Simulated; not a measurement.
**Single-point calculation, with input and output: KLaNbCrO6 (part 1 of 2)**

KLaNbCrO6 (10 atoms in the cell), computed with DFT PBEsol, scalar-relativistic, plane waves, PAW, spin-polarised.

The structure derives from a Materials Project entry. Figures and captions count atoms from 1; the log counts them from 0 in places.

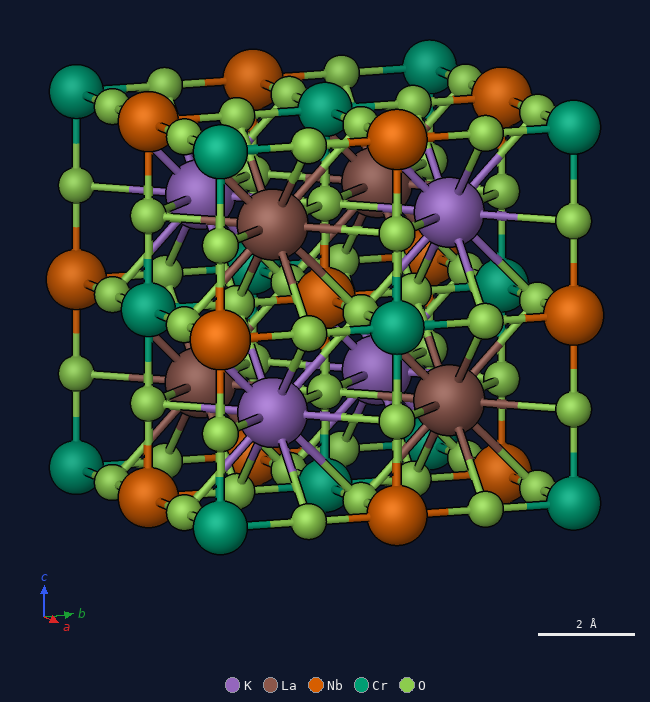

*The input geometry (ball-and-stick view of the cell 4 times as large as that of the calculation, set on its symmetry axes, seen slightly off an axis). An atom can appear more than once, as a periodic image.*

### The input
```yaml
crystal:
  lattice:
    - [0.0, 3.9946551, 3.9946551]
    - [3.9946551, 0.0, 3.9946551]
    - [3.9946551, 3.9946551, 0.0]
  atoms:
    - { symbol: K, position: [0.25, 0.25, 0.25] }
    - { symbol: La, position: [0.75, 0.75, 0.75] }
    - { symbol: Nb, position: [0.5, 0.5, 0.5] }
    - { symbol: Cr, position: [0.0, 0.0, 0.0], spin: 3.0 }
    - { symbol: O, position: [0.75037376, 0.24962624, 0.24962624] }
    - { symbol: O, position: [0.24962624, 0.75037376, 0.75037376] }
    - { symbol: O, position: [0.75037376, 0.75037376, 0.24962624] }
    - { symbol: O, position: [0.24962624, 0.24962624, 0.75037376] }
    - { symbol: O, position: [0.24962624, 0.75037376, 0.24962624] }
    - { symbol: O, position: [0.75037376, 0.24962624, 0.75037376] }
magnetization:
  spin_polarized: true
basis:
  ecutwfc: 420
  fft_grid_basis: typed
kpoints:
  mp_grid: { grid: [6, 6, 6] }
hamiltonian:
  xc: pbesol
  pseudopotentials: { kind: paw }
scf:
  occupations: { method: gaussian, width: 0.05 }
output:
  forces: true
  stress: true
  eigenvalues: true
  bader: true
  write_density: true
  volumetric_format: npy
  populations: true
  elf: true
```

Machine: 2 threads of Arm Neoverse N1, 98 GiB of memory available, shared host.

Launch command:
```bash
dft run input.yaml --threads 2 --pin off --max-ram 4096MiB --backend cpu --events-out ev --progress --plain --runs-dir out
```

### Log
```
La: projections on atomic orbitals take those of the free atom [Kr 4d10] 4f0 5s2 5p6 5d1 6s2, of charge +0.00 (hamiltonian.pseudopotentials.projection_atoms); the dataset's partial waves leave at most 1.9e-5 of an orbital's norm unspanned inside its sphere
Engine: dft, aarch64-unknown-linux-gnu
Pseudopotentials: kind: paw
Pseudopotential: K, paw, valence charge 9, recommended cutoff 420 eV (normal), K.paw
Pseudopotential: La, paw, valence charge 11, recommended cutoff 420 eV (normal), La.paw
Pseudopotential: Nb, paw, valence charge 13, recommended cutoff 420 eV (normal), Nb.paw
Pseudopotential: Cr, paw, valence charge 14, recommended cutoff 420 eV (normal), Cr.paw
Pseudopotential: O, paw, valence charge 6, recommended cutoff 420 eV (normal), O.paw
Functional definition: PBEsol
  exchange = pbesol_x
  correlation = pbesol_c
Crystal: 10 atoms, lattice volume = 127.488 Å³
Basis set: ecut = 420 eV, 2445 PW (Γ), exchange–correlation on 80×80×80 points (8 copies of the dense FFT grid, shifted against one another)
Bands: 53, of which v1, the nominal top of the filled ones, is band 42 counted from 1 (41 counted from 0)
Symmetry: 24 space group operations
Space group: F-43m (ITA 216), of the structure as read, at distance tolerance 5.0e-5 Å
Magnetic group: BNS 216.74 (UNI 1576), of the structure as read, at distance tolerance 5.0e-5 Å
k-points: 16 of 216 (time reversal used)
Non-local potential: K, projectors of the file, l = 0: 3, l = 1: 2, l = 2: 2
Non-local potential: La, projectors of the file, l = 0: 3, l = 1: 2, l = 2: 2, l = 3: 3
Non-local potential: Nb, projectors of the file, l = 0: 3, l = 1: 2, l = 2: 2, l = 3: 1
Non-local potential: Cr, projectors of the file, l = 0: 3, l = 1: 2, l = 2: 3, l = 3: 1
Non-local potential: O, projectors of the file, l = 0: 2, l = 1: 2, l = 2: 1
PAW form: soft (Blöchl's): semilocal exchange-correlation on the pseudo side does not see the compensation charge
PAW frozen core: K, regenerated for the run's functional, and the local potential with it (the file was generated under x = pbe(κ = 0.804, μ = 0.2195149727645171), c = pbe(β = 0.06672455060314922))
PAW frozen core: La, regenerated for the run's functional, and the local potential with it (the file was generated under x = pbe(κ = 0.804, μ = 0.2195149727645171), c = pbe(β = 0.06672455060314922))
PAW frozen core: Nb, regenerated for the run's functional, and the local potential with it (the file was generated under x = pbe(κ = 0.804, μ = 0.2195149727645171), c = pbe(β = 0.06672455060314922))
PAW frozen core: Cr, regenerated for the run's functional, and the local potential with it (the file was generated under x = pbe(κ = 0.804, μ = 0.2195149727645171), c = pbe(β = 0.06672455060314922))
PAW frozen core: O, regenerated for the run's functional, and the local potential with it (the file was generated under x = pbe(κ = 0.804, μ = 0.2195149727645171), c = pbe(β = 0.06672455060314922))
PAW one-centre angular grid: K, 110 points (default); XC on 64 Gauss nodes
PAW one-centre angular grid: La, 590 points (default); XC on 64 Gauss nodes
PAW one-centre angular grid: Nb, 590 points (default); XC on 64 Gauss nodes
PAW one-centre angular grid: Cr, 590 points (default); XC on 64 Gauss nodes
PAW one-centre angular grid: O, 110 points (default); XC on 64 Gauss nodes
Initial density: superposition of atomic densities (chi_scale 0.1, normalization cell, long waves kept (reshape's long-wave potential 0.00 eV rms))
Starting moments: Σ|m| = 3 μB on 1 of 10 sites
Initial wavefunctions: pseudopotential atomic-orbital guess
Functional: x = pbesol(κ = 0.804, μ = 0.12345679012345678), c = pbesol(β = 0.046)
SCF iter   1: F=—  HF=-18899.663987 eV  |F-HF|=—  |Δ(HF+E_count)|=         —  Δρ=4.29e-2 (↑4.29e-2 ↓3.41e-2)  dr2=9.03e0  dr2_m=2.23e-1  M=2.967 μB ∫|m|=3.206 μB  β_m=0.30  ethr=3.10e-3  ⟨swp⟩=5.2  Hψ=5646  notcnv=0  defer=2
Mixer restart at iter 1: flushing history
preconditioner: auto → Kerker (q_TF=auto, 2.540 Å⁻¹)  [metal: Δε(μ)=0.034 eV  Ē_g=9.967 eV  σ=0.050 eV  W_gap=0.34  n_scr=26 (ndim 8)  ℏωp=26.1 eV  f_vac=0.000  D(μ)=1.42/eV (n_scr^D=8)]
spin=Collinear: Kerker preconditioning applied to the charge; magnetization (m = ρ↑ − ρ↓) channel mixes plain (no charge-response kernel on spin).
SCF iter   2: F=—  HF=-18898.958302 eV  |F-HF|=—  |Δ(HF+E_count)|=   7.06e-1  Δρ=2.60e-2 (↑2.60e-2 ↓2.42e-2)  dr2=3.01e0  dr2_m=1.76e-1  M=3.000 μB ∫|m|=3.199 μB  β_m=0.44  ethr=3.10e-3  ⟨swp⟩=2.0  Hψ=2764  notcnv=0  defer=77
preconditioner: auto → Resta (q_TF=auto, 2.540 Å⁻¹)  ε∞=7.2  [insulator: Δε(μ)=0.578 eV  Ē_g=10.472 eV  σ=0.050 eV  W_gap=1.00  n_scr=26 (ndim 8)  ℏωp=26.1 eV  f_vac=0.000  D(μ)=0.00/eV (n_scr^D=0)  ε∞_Penn≈7.2]
spin=Collinear: Resta preconditioning applied to the charge; magnetization (m = ρ↑ − ρ↓) channel mixes plain (no charge-response kernel on spin).
SCF iter   3: F=—  HF=-18898.276080 eV  |F-HF|=—  |Δ(HF+E_count)|=   6.82e-1  Δρ=1.22e-2 (↑1.22e-2 ↓1.19e-2)  dr2=7.76e-1  dr2_m=1.94e-2  M=3.000 μB ∫|m|=3.179 μB  β_m=0.49  ethr=3.10e-3  ⟨swp⟩=3.1  Hψ=3146  notcnv=0  defer=84
SCF iter   4: F=—  HF=-18898.137800 eV  |F-HF|=—  |Δ(HF+E_count)|=   1.38e-1  Δρ=4.09e-3 (↑4.09e-3 ↓3.43e-3)  dr2=1.12e-1  dr2_m=1.22e-3  M=3.000 μB ∫|m|=3.163 μB  β_m=0.62  ethr=9.35e-4  ⟨swp⟩=2.5  Hψ=3220  notcnv=0  defer=115
SCF iter   5: F=—  HF=-18898.109714 eV  |F-HF|=—  |Δ(HF+E_count)|=   2.81e-2  Δρ=1.56e-3 (↑1.56e-3 ↓1.47e-3)  dr2=1.62e-2  dr2_m=3.15e-4  M=3.000 μB ∫|m|=3.156 μB  β_m=0.76  ethr=1.35e-4  ⟨swp⟩=2.8  Hψ=2854  notcnv=0  defer=112
SCF iter   6: F=—  HF=-18898.107733 eV  |F-HF|=—  |Δ(HF+E_count)|=   1.98e-3  Δρ=9.94e-4 (↑9.94e-4 ↓7.38e-4)  dr2=5.10e-3  dr2_m=5.11e-5  M=3.000 μB ∫|m|=3.155 μB  β_m=0.84  ethr=1.95e-5  ⟨swp⟩=2.2  Hψ=2830  notcnv=0  defer=112
SCF iter   7: F=—  HF=-18898.107900 eV  |F-HF|=—  |Δ(HF+E_count)|=   1.67e-4  Δρ=8.86e-4 (↑8.86e-4 ↓8.65e-4)  dr2=3.49e-3  dr2_m=2.54e-5  M=3.000 μB ∫|m|=3.157 μB  β_m=0.66  ethr=6.15e-6  ⟨swp⟩=2.0  Hψ=3140  notcnv=0  defer=112
SCF iter   8: F=—  HF=-18898.107414 eV  |F-HF|=—  |Δ(HF+E_count)|=   4.86e-4  Δρ=2.18e-4 (↑2.18e-4 ↓1.74e-4)  dr2=2.97e-4  dr2_m=1.36e-5  M=3.000 μB ∫|m|=3.157 μB  β_m=0.83  ethr=4.21e-6  ⟨swp⟩=2.0  Hψ=2628  notcnv=0  defer=114
SCF iter   9: F=—  HF=-18898.107392 eV  |F-HF|=—  |Δ(HF+E_count)|=   2.26e-5  Δρ=7.14e-5 (↑7.14e-5 ↓5.72e-5)  dr2=4.12e-5  dr2_m=5.02e-7  M=3.000 μB ∫|m|=3.157 μB  β_m=0.92  ethr=3.58e-7  ⟨swp⟩=2.0  Hψ=2787  notcnv=0  defer=114
SCF iter  10: F=—  HF=-18898.107406 eV  |F-HF|=—  |Δ(HF+E_count)|=   1.48e-5  Δρ=2.70e-5 (↑2.70e-5 ↓2.29e-5)  dr2=6.59e-6  dr2_m=1.46e-8  M=3.000 μB ∫|m|=3.157 μB  β_m=0.94  ethr=4.96e-8  ⟨swp⟩=2.0  Hψ=2774  notcnv=0  defer=114
SCF iter  11: F=—  HF=-18898.107405 eV  |F-HF|=—  |Δ(HF+E_count)|=   1.23e-6  Δρ=9.17e-6 (↑9.17e-6 ↓5.54e-6)  dr2=3.49e-7  dr2_m=6.47e-9  M=3.000 μB ∫|m|=3.157 μB  β_m=0.97  ethr=7.94e-9  ⟨swp⟩=2.2  Hψ=2415  notcnv=0  defer=114
SCF iter  12: F=—  HF=-18898.107405 eV  |F-HF|=—  |Δ(HF+E_count)|=   1.41e-8  Δρ=9.19e-7 (↑9.19e-7 ↓8.40e-7)  dr2=4.27e-9  dr2_m=2.15e-11  M=3.000 μB ∫|m|=3.157 μB  β_m=0.97  ethr=4.20e-10  ⟨swp⟩=2.0  Hψ=2687  notcnv=0  defer=114
SCF iter  13: F=-18898.107405 eV  HF=-18898.107405 eV  |F-HF|=0.00e0  |Δ(HF+E_count)|=  6.15e-10  Δρ=2.17e-7 (↑1.81e-7 ↓2.17e-7)  dr2=2.33e-10  dr2_m=5.11e-12  M=3.000 μB ∫|m|=3.157 μB  ethr=5.15e-12  ⟨swp⟩=8.5  Hψ=6393  notcnv=0
SCF 1 converged in 13 iterations: F = -18898.107405 eV  dr2 = 2.33e-10
  greatest PAW one-centre occupation: 1.000 electrons in one spin orbital (limit 2), on the Cr atom at site 3 (counted from 0), in its partial waves of l = 0
```

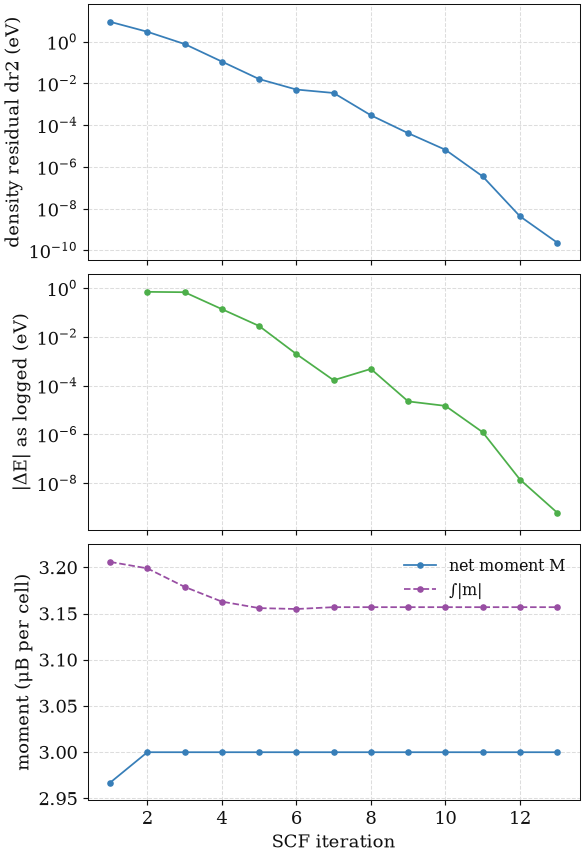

*Convergence of the self-consistent field: density residual dr2, size of the energy change and magnetic moment against the SCF iteration.*

The residual falls at every step. The net moment stays at 3.0 μB per cell.

```
SCF converged after 13 iterations
Magnetization: 3.0000 μB (43.0000 up, 40.0000 down)
Absolute magnetization: 3.1685 μB (∫|ρ↑−ρ↓|, with the PAW one-centre terms)
Spin contamination: 0.0201 ħ² per cell (⟨S²⟩ above its minimum at these occupations)
Per-site moments (μB) at R_I (Å): [(0.0011288561581105886, 1.1651678313350646), (0.02881288118394807, 1.1651678313350642), (0.04864492884094069, 0.8251293742643953), (2.2440174438395264, 0.8226658544856048), (0.012811263151605972, 0.8226658544856048), (0.01281126315160583, 0.8226658544856048), (0.012811263151605874, 0.8226658544856048), (0.01281126315160587, 0.8226658544856048), (0.012811263151605856, 0.8226658544856048), (0.012811263151606007, 0.8226658544856048)]
Free energy (F): -18898.107405 eV
Harris-Foulkes:  -18898.107405 eV  (|F-HF|=0.00e0)
Internal energy: -18898.107405 eV  (E = F + TS)
E sigma→0 (E₀):  -18898.107405 eV
Fermi energy:    11.431839 eV
--- Per-component energies (eV) ---
  E_band       = -435.906497
  E_kinetic    = 2219.068588
  E_local      = -5361.399831  (includes V_loc(G=0)·N_el)
  E_nonlocal   = 597.220107
  E_hartree    = 2010.117701
  E_xc         = -1020.284288
  E_vxc        = -1259.658840  (∫ρ·V_xc dr)
  E_paw        = -11186.708059  (= ΣΔE_a)
  E_vpaw       = -651.387064  (= ΣTr[D̂ρ^β])
  E_aug_tail   = 0.014796  (compensation charges beyond the density's cutoff)
  E_ewald      = -6156.974249
  E_core_change = 0.837831  (= ΣΔE_core)
  E_smearing   = -0.000000  (= −TS)
  E_closure    = 0.000000  (closes the sum)
  Σ components = -18898.107405   (vs F -18898.107405, Δ=0.00e0)
```

Run time: the run behind this (10 atoms in its input) took 84 s (wall time) on 2 threads of Arm Neoverse N1. The machine was shared, and the program was a development build.
